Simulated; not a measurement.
# Run report: Mo6C, geometry relaxation (part 1 of 2)

The run: geometry relaxation of Mo6C (slab, 7 atoms in the cell). Method and program: DFT PBE, scalar-relativistic, plane waves, PAW, PAW set soft_1, no spin polarisation.

The structure derives from an entry of the Crystallography Open Database. The input holds or restrains some coordinates. Figures and captions count atoms from 1; the log counts them from 0 in places.

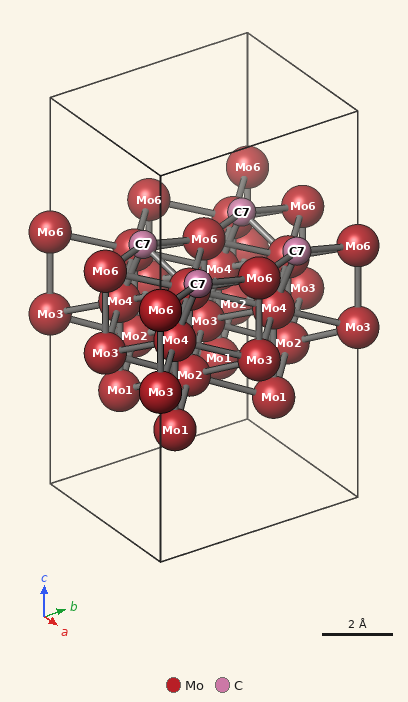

The starting structure (ball-and-stick view of the 2 × 2 repeat of the cell, with the vacuum cut short, seen slightly off an axis; atoms are numbered from 1 in the order of the input). Near neighbours in the crystal (not all of them lie inside the picture): Mo has 4 Mo at 2.66 to 2.74 Å; Mo has 7 Mo at 2.43 to 2.74 Å; Mo has 1 C at 2.01 to 2.03 Å and 7 Mo at 2.56 to 2.71 Å; Mo has 2 C at 2.29 Å and 4 Mo at 2.43 to 2.70 Å; C has 4 Mo at 2.01 to 2.29 Å.

The input
```yaml
crystal:
  lattice:
    - [4.4695765307, 0.0, 0.0]
    - [-2.2347882654, 3.8707668198, 0.0]
    - [0.0, 0.0, 19.759566735]
  atoms:
    - { symbol: Mo, position: [0.6666666667, 0.3333333333, 0.2024335884] }
    - { symbol: Mo, position: [0.3333333333, 0.6666666667, 0.2486060831] }
    - { symbol: Mo, position: [0.0, 0.0, 0.2947785777] }
    - { symbol: Mo, position: [0.6666666667, 0.3333333333, 0.3368821116] }
    - { symbol: Mo, position: [0.3333333333, 0.6666666667, 0.3779725564] }
    - { symbol: Mo, position: [0.0, 0.0, 0.4180034333] }
    - { symbol: C, position: [0.8888888889, 0.4444444444, 0.4301494486] }
basis:
  ecutwfc: 420
kpoints:
  mp_grid: { grid: [6, 6, 1] }
hamiltonian:
  xc: pbe
  pseudopotentials: { kind: paw, paw: { folder: soft_1 } }
scf:
  occupations: { method: gaussian, width: 0.1 }
output:
  forces: true
  eigenvalues: true
relax:
  adjacent_minimum: "off"
  f_tol: 0.025
  max_steps: 16
  constraints: [{ sites: [0, 1, 2, 3, 4, 5] }, { sites: [6], fix: xy }]
efield:
  axis: 3
  dipole_correction: true
  ramp_width: 0.04
```

Run as:
```bash
dft run input.yaml --threads 1 --pin off --max-ram 3072MiB --backend cpu --events-out ev --progress --plain --runs-dir out
```

Log
```
Engine: dft, x86_64-unknown-linux-gnu
Pseudopotentials: kind: paw
Pseudopotential: Mo, paw, valence charge 14, recommended cutoff 420 eV (normal), [file]
Pseudopotential: C, paw, valence charge 4, recommended cutoff 420 eV (normal), [file]
Functional definition: PBE
  parameter kappa = 0.804
  parameter beta = 0.06672455060314922
  exchange = pbe_x(kappa = kappa, mu = beta*pi^2/3)
  correlation = pbe_c(beta = beta)
Crystal: 7 atoms, lattice volume = 341.854 Å³
Basis set: ecut = 420 eV, 6697 PW (Γ), exchange–correlation on 60×60×270 points (8 copies of the dense FFT grid, shifted against one another)
Bands: 53, of which v1, the nominal top of the filled ones, is band 44 counted from 1 (43 counted from 0)
Symmetry: 2 space group operations
Space group: Cm (ITA 8), of the structure as read, at distance tolerance 7.0e-5 Å
k-points: 13 of 36 (time reversal used)
Non-local potential: Mo, projectors of the file, l = 0: 3, l = 1: 2, l = 2: 2, l = 3: 1
Non-local potential: C, projectors of the file, l = 0: 2, l = 1: 2, l = 2: 1
PAW form: soft (Blöchl's): semilocal exchange-correlation on the pseudo side does not see the compensation charge
PAW one-centre angular grid: Mo, 590 points (default); XC on 64 Gauss nodes
PAW one-centre angular grid: C, 110 points (default); XC on 64 Gauss nodes
Initial density: superposition of atomic densities (neutral atoms: chi_scale 0, normalization atom)
Initial wavefunctions: pseudopotential atomic-orbital guess
Functional: x = pbe(κ = 0.804, μ = 0.2195149727645171), c = pbe(β = 0.06672455060314922)
SCF iter   1: F=—  HF=-29988.319072 eV  |F-HF|=—  |Δ(HF+E_count)|=         —  Δρ=7.48e-2  dr2=5.73e1  ethr=3.10e-3  p=-0.000 e·Å  D=-1.65e-6 V/Å  ΔV_dip=0.00 eV  dr2_dipole=6.69e0  V_vac-E_F(+/−)=6.16/6.16 eV  ⟨swp⟩=9.4  Hψ=3439  notcnv=0
efield: sawtooth ramp at fractional position 0.7963 (placed from the atoms, in the widest stretch of the axis that holds none; the zero of the levels goes with the place), width 0.0400; the density the first Hamiltonian is built on has a dipole p = -0.000 e·Å; the dipole correction subtracts the counter field D = -1.65e-6 V/Å, which shifts the + side's vacuum level by +0.00 eV against the − side's; the planar-averaged density in the ramp window peaks in size at 2.0e-6 e/Å³
preconditioner: auto → LDOS  [metal: Δε(μ)=0.015 eV  Ē_g=5.033 eV  σ=0.100 eV  W_gap=0.09  n_scr=66 (ndim 8)  ℏωp=12.7 eV  f_vac=0.597  D(μ)=6.92/eV (n_scr^D=54)  β→1.0]
SCF iter   2: F=—  HF=-29985.144833 eV  |F-HF|=—  |Δ(HF+E_count)|=    3.17e0  Δρ=6.12e-2  dr2=5.51e1  ethr=3.10e-3  p=-0.206 e·Å  D=-1.09e-1 V/Å  ΔV_dip=2.16 eV  dr2_dipole=9.21e0  V_vac-E_F(+/−)=4.00/1.85 eV  ⟨swp⟩=5.0  Hψ=1908  notcnv=0  defer=33
SCF iter   3: F=—  HF=-29979.986429 eV  |F-HF|=—  |Δ(HF+E_count)|=    5.16e0  Δρ=1.01e-2  dr2=1.09e0  ethr=3.10e-3  p=-0.053 e·Å  D=-2.80e-2 V/Å  ΔV_dip=0.55 eV  dr2_dipole=1.32e-1  V_vac-E_F(+/−)=4.67/4.12 eV  ⟨swp⟩=4.2  Hψ=1854  notcnv=0  defer=27
SCF iter   4: F=—  HF=-29979.876645 eV  |F-HF|=—  |Δ(HF+E_count)|=   1.10e-1  Δρ=2.99e-3  dr2=6.21e-2  ethr=1.24e-3  p=-0.066 e·Å  D=-3.47e-2 V/Å  ΔV_dip=0.69 eV  dr2_dipole=1.02e-4  V_vac-E_F(+/−)=4.52/3.84 eV  ⟨swp⟩=2.2  Hψ=924  notcnv=0  defer=30
SCF iter   5: F=—  HF=-29979.871363 eV  |F-HF|=—  |Δ(HF+E_count)|=   5.28e-3  Δρ=1.03e-3  dr2=1.04e-2  ethr=7.06e-5  p=-0.070 e·Å  D=-3.69e-2 V/Å  ΔV_dip=0.73 eV  dr2_dipole=1.14e-3  V_vac-E_F(+/−)=4.43/3.70 eV  ⟨swp⟩=3.8  Hψ=1485  notcnv=0  defer=30
SCF iter   6: F=—  HF=-29979.872040 eV  |F-HF|=—  |Δ(HF+E_count)|=   6.77e-4  Δρ=5.43e-4  dr2=3.11e-3  ethr=1.18e-5  p=-0.070 e·Å  D=-3.72e-2 V/Å  ΔV_dip=0.74 eV  dr2_dipole=1.65e-4  V_vac-E_F(+/−)=4.40/3.66 eV  ⟨swp⟩=2.1  Hψ=987  notcnv=0  defer=30
SCF iter   7: F=—  HF=-29979.871915 eV  |F-HF|=—  |Δ(HF+E_count)|=   1.25e-4  Δρ=1.69e-4  dr2=4.32e-4  ethr=3.53e-6  p=-0.071 e·Å  D=-3.77e-2 V/Å  ΔV_dip=0.74 eV  dr2_dipole=7.36e-5  V_vac-E_F(+/−)=4.38/3.64 eV  ⟨swp⟩=2.1  Hψ=953  notcnv=0  defer=30
SCF iter   8: F=—  HF=-29979.871907 eV  |F-HF|=—  |Δ(HF+E_count)|=   7.85e-6  Δρ=7.13e-5  dr2=7.96e-5  ethr=4.91e-7  p=-0.073 e·Å  D=-3.85e-2 V/Å  ΔV_dip=0.76 eV  dr2_dipole=1.27e-5  V_vac-E_F(+/−)=4.38/3.62 eV  ⟨swp⟩=2.0  Hψ=901  notcnv=0  defer=30
SCF iter   9: F=-29979.871904 eV  HF=-29979.871908 eV  |F-HF|=3.68e-6  |Δ(HF+E_count)|=   5.33e-7  Δρ=2.72e-5  dr2=7.40e-6  ethr=1.78e-8  p=-0.074 e·Å  D=-3.91e-2 V/Å  ΔV_dip=0.77 eV  dr2_dipole=1.14e-6  V_vac-E_F(+/−)=4.38/3.61 eV  ⟨swp⟩=17.7  Hψ=3940  notcnv=0
SCF 1 converged in 9 iterations: F = -29979.871904 eV  dr2 = 7.40e-6
  greatest PAW one-centre occupation: 0.999 electrons in one spin orbital (limit 2), on the Mo atom at site 4 (counted from 0), in its partial waves of l = 0
relax step   1: F+E_penalty+E_count = -29979.87190406 eV  Δ(F+E_penalty+E_count) = +0.000e0 eV  max|allowed force component| = 1.246e0 eV/Å  Δτ_max = 0.0000 Å  (9 SCF iters, dr2 threshold 1.56e-5 eV, accepted)
Initial density: handed on by an earlier stage of this run
Initial wavefunctions: those handed on with the density
iter 1 solved again at ethr=3.57e-5 eV; its pass at ethr=3.10e-3 eV (dr2=3.14e-2 eV) is discarded
SCF iter   1: F=—  HF=-29979.928124 eV  |F-HF|=—  |Δ(HF+E_count)|=         —  Δρ=2.24e-3  dr2=3.29e-2  ethr=3.57e-5  p=-0.074 e·Å  D=-3.91e-2 V/Å  ΔV_dip=0.77 eV  dr2_dipole=2.01e-3  V_vac-E_F(+/−)=4.38/3.60 eV  ⟨swp⟩=2.0  Hψ=1921  notcnv=0  defer=27
efield: sawtooth ramp at fractional position 0.7963 (handed on by an earlier solve), width 0.0400; the density the first Hamiltonian is built on has a dipole p = -0.074 e·Å; the dipole correction subtracts the counter field D = -3.91e-2 V/Å, which shifts the + side's vacuum level by +0.77 eV against the − side's; the planar-averaged density in the ramp window peaks in size at 2.0e-6 e/Å³
preconditioner: auto → LDOS  [metal: Δε(μ)=0.009 eV  Ē_g=4.119 eV  σ=0.100 eV  W_gap=0.05  n_scr=66 (ndim 8)  ℏωp=12.7 eV  f_vac=0.609  D(μ)=8.38/eV (n_scr^D=66)  β→1.0]
SCF iter   2: F=—  HF=-29979.923359 eV  |F-HF|=—  |Δ(HF+E_count)|=   4.77e-3  Δρ=1.61e-3  dr2=1.48e-2  ethr=3.57e-5  p=-0.089 e·Å  D=-4.69e-2 V/Å  ΔV_dip=0.93 eV  dr2_dipole=2.97e-5  V_vac-E_F(+/−)=4.51/3.58 eV  ⟨swp⟩=3.7  Hψ=1380  notcnv=0  defer=27
SCF iter   3: F=—  HF=-29979.919816 eV  |F-HF|=—  |Δ(HF+E_count)|=   3.54e-3  Δρ=2.94e-4  dr2=6.38e-4  ethr=1.68e-5  p=-0.086 e·Å  D=-4.55e-2 V/Å  ΔV_dip=0.90 eV  dr2_dipole=2.55e-5  V_vac-E_F(+/−)=4.48/3.58 eV  ⟨swp⟩=2.1  Hψ=1038  notcnv=0  defer=27
SCF iter   4: F=—  HF=-29979.919697 eV  |F-HF|=—  |Δ(HF+E_count)|=   1.19e-4  Δρ=7.84e-5  dr2=3.83e-5  ethr=7.24e-7  p=-0.088 e·Å  D=-4.64e-2 V/Å  ΔV_dip=0.92 eV  dr2_dipole=7.84e-6  V_vac-E_F(+/−)=4.49/3.57 eV  ⟨swp⟩=2.9  Hψ=1255  notcnv=0  defer=27
SCF iter   5: F=-29979.919699 eV  HF=-29979.919703 eV  |F-HF|=3.21e-6  |Δ(HF+E_count)|=   5.62e-6  Δρ=2.91e-5  dr2=7.08e-6  ethr=4.36e-8  p=-0.089 e·Å  D=-4.69e-2 V/Å  ΔV_dip=0.93 eV  dr2_dipole=1.06e-6  V_vac-E_F(+/−)=4.50/3.57 eV  ⟨swp⟩=13.4  Hψ=3148  notcnv=0
SCF 2 converged in 5 iterations: F = -29979.919699 eV  dr2 = 7.08e-6
relax step   2: F+E_penalty+E_count = -29979.91969947 eV  Δ(F+E_penalty+E_count) = -4.780e-2 eV  max|allowed force component| = 5.044e-1 eV/Å  Δτ_max = 0.0551 Å  (5 SCF iters, dr2 threshold 9.70e-5 eV, accepted)
SCF iter   1: F=—  HF=-29979.933979 eV  |F-HF|=—  |Δ(HF+E_count)|=         —  Δρ=1.61e-3  dr2=1.67e-2  ethr=2.01e-4  p=-0.089 e·Å  D=-4.69e-2 V/Å  ΔV_dip=0.93 eV  dr2_dipole=5.44e-4  V_vac-E_F(+/−)=4.49/3.57 eV  ⟨swp⟩=2.0  Hψ=1236  notcnv=0  defer=25
efield: sawtooth ramp at fractional position 0.7963 (handed on by an earlier solve), width 0.0400; the density the first Hamiltonian is built on has a dipole p = -0.089 e·Å; the dipole correction subtracts the counter field D = -4.69e-2 V/Å, which shifts the + side's vacuum level by +0.93 eV against the − side's; the planar-averaged density in the ramp window peaks in size at 1.9e-6 e/Å³
preconditioner: auto → LDOS  [metal: Δε(μ)=0.025 eV  Ē_g=4.106 eV  σ=0.100 eV  W_gap=0.14  n_scr=66 (ndim 8)  ℏωp=12.7 eV  f_vac=0.608  D(μ)=8.26/eV (n_scr^D=66)  β→1.0]
SCF iter   2: F=—  HF=-29979.931376 eV  |F-HF|=—  |Δ(HF+E_count)|=   2.60e-3  Δρ=1.13e-3  dr2=7.35e-3  ethr=1.89e-5  p=-0.100 e·Å  D=-5.28e-2 V/Å  ΔV_dip=1.04 eV  dr2_dipole=2.34e-5  V_vac-E_F(+/−)=4.60/3.55 eV  ⟨swp⟩=3.4  Hψ=1366  notcnv=0  defer=25
SCF iter   3: F=—  HF=-29979.930130 eV  |F-HF|=—  |Δ(HF+E_count)|=   1.25e-3  Δρ=2.18e-4  dr2=3.54e-4  ethr=8.35e-6  p=-0.098 e·Å  D=-5.18e-2 V/Å  ΔV_dip=1.02 eV  dr2_dipole=5.44e-6  V_vac-E_F(+/−)=4.58/3.55 eV  ⟨swp⟩=2.2  Hψ=1063  notcnv=0  defer=25
SCF iter   4: F=—  HF=-29979.930061 eV  |F-HF|=—  |Δ(HF+E_count)|=   6.95e-5  Δρ=6.02e-5  dr2=1.93e-5  ethr=4.03e-7  p=-0.099 e·Å  D=-5.24e-2 V/Å  ΔV_dip=1.04 eV  dr2_dipole=1.76e-6  V_vac-E_F(+/−)=4.58/3.55 eV  ⟨swp⟩=2.9  Hψ=1269  notcnv=0  defer=25
SCF iter   5: F=-29979.930064 eV  HF=-29979.930065 eV  |F-HF|=1.34e-6  |Δ(HF+E_count)|=   4.48e-6  Δρ=2.19e-5  dr2=3.86e-6  ethr=1.81e-8  p=-0.100 e·Å  D=-5.28e-2 V/Å  ΔV_dip=1.04 eV  dr2_dipole=2.68e-7  V_vac-E_F(+/−)=4.59/3.55 eV  ⟨swp⟩=13.2  Hψ=3420  notcnv=0
SCF 3 converged in 5 iterations: F = -29979.930064 eV  dr2 = 3.86e-6
relax step   3: F+E_penalty+E_count = -29979.93006371 eV  Δ(F+E_penalty+E_count) = -1.036e-2 eV  max|allowed force component| = 1.823e-2 eV/Å  Δτ_max = 0.0404 Å  (5 SCF iters, dr2 threshold 1.59e-5 eV, accepted)
iter 1 solved again at ethr=4.37e-9 eV; its pass at ethr=3.10e-3 eV (dr2=3.85e-6 eV) is discarded
SCF iter   1: F=—  HF=-29979.930077 eV  |F-HF|=—  |Δ(HF+E_count)|=         —  Δρ=2.19e-5  dr2=3.85e-6  ethr=4.37e-9  p=-0.100 e·Å  D=-5.28e-2 V/Å  ΔV_dip=1.04 eV  dr2_dipole=2.66e-7  V_vac-E_F(+/−)=4.59/3.55 eV  ⟨swp⟩=1.0  Hψ=1690  notcnv=0
efield: sawtooth ramp at fractional position 0.7963 (handed on by an earlier solve), width 0.0400; the density the first Hamiltonian is built on has a dipole p = -0.100 e·Å; the dipole correction subtracts the counter field D = -5.28e-2 V/Å, which shifts the + side's vacuum level by +1.04 eV against the − side's; the planar-averaged density in the ramp window peaks in size at 1.8e-6 e/Å³
preconditioner: auto → LDOS  [metal: Δε(μ)=0.010 eV  Ē_g=4.109 eV  σ=0.100 eV  W_gap=0.06  n_scr=66 (ndim 8)  ℏωp=12.7 eV  f_vac=0.609  D(μ)=8.43/eV (n_scr^D=66)  β→1.0]
SCF iter   2: F=—  HF=-29979.930066 eV  |F-HF|=—  |Δ(HF+E_count)|=   1.10e-5  Δρ=1.60e-5  dr2=1.93e-6  ethr=4.37e-9  p=-0.100 e·Å  D=-5.29e-2 V/Å  ΔV_dip=1.05 eV  dr2_dipole=1.74e-9  V_vac-E_F(+/−)=4.59/3.54 eV  ⟨swp⟩=2.2  Hψ=1121  notcnv=0
SCF iter   3: F=—  HF=-29979.930066 eV  |F-HF|=—  |Δ(HF+E_count)|=   7.50e-8  Δρ=8.88e-6  dr2=8.14e-7  ethr=2.19e-9  p=-0.100 e·Å  D=-5.30e-2 V/Å  ΔV_dip=1.05 eV  dr2_dipole=3.14e-8  V_vac-E_F(+/−)=4.59/3.54 eV  ⟨swp⟩=2.0  Hψ=1063  notcnv=0
SCF iter   4: F=—  HF=-29979.930066 eV  |F-HF|=—  |Δ(HF+E_count)|=   2.07e-8  Δρ=4.38e-6  dr2=1.29e-7  ethr=9.25e-10  p=-0.100 e·Å  D=-5.30e-2 V/Å  ΔV_dip=1.05 eV  dr2_dipole=9.11e-9  V_vac-E_F(+/−)=4.59/3.54 eV  ⟨swp⟩=2.0  Hψ=823  notcnv=0
SCF iter   5: F=-29979.930066 eV  HF=-29979.930066 eV  |F-HF|=7.98e-9  |Δ(HF+E_count)|=   3.63e-9  Δρ=1.16e-6  dr2=1.65e-8  ethr=1.14e-10  p=-0.100 e·Å  D=-5.30e-2 V/Å  ΔV_dip=1.05 eV  dr2_dipole=9.91e-10  V_vac-E_F(+/−)=4.59/3.54 eV  ⟨swp⟩=6.0  Hψ=2713  notcnv=0
SCF 4 converged in 5 iterations: F = -29979.930066 eV  dr2 = 1.65e-8
relax step   4: F+E_penalty+E_count = -29979.93006593 eV  Δ(F+E_penalty+E_count) = -2.219e-6 eV  max|allowed force component| = 1.742e-2 eV/Å  Δτ_max = 0.0000 Å  (5 SCF iters, accepted)
```

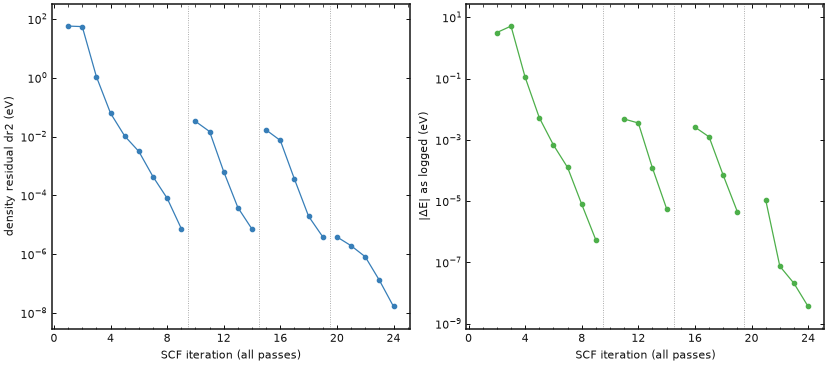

Convergence of the self-consistent field: density residual dr2 and size of the energy change against the SCF iteration. The dotted lines part the SCF passes of the relaxation: geometry steps, rejected trials and re-solves on a re-selected basis. The passes take 9, 5, 5 and 5 iterations.

Cost: a run of the PBE relaxation behind this (7 atoms in its input) took 38 s on one thread of Intel Xeon 6975P-C (Granite Rapids), with a peak memory of 0.59 GiB. The host was shared, so the time is rough. The program was a development build.
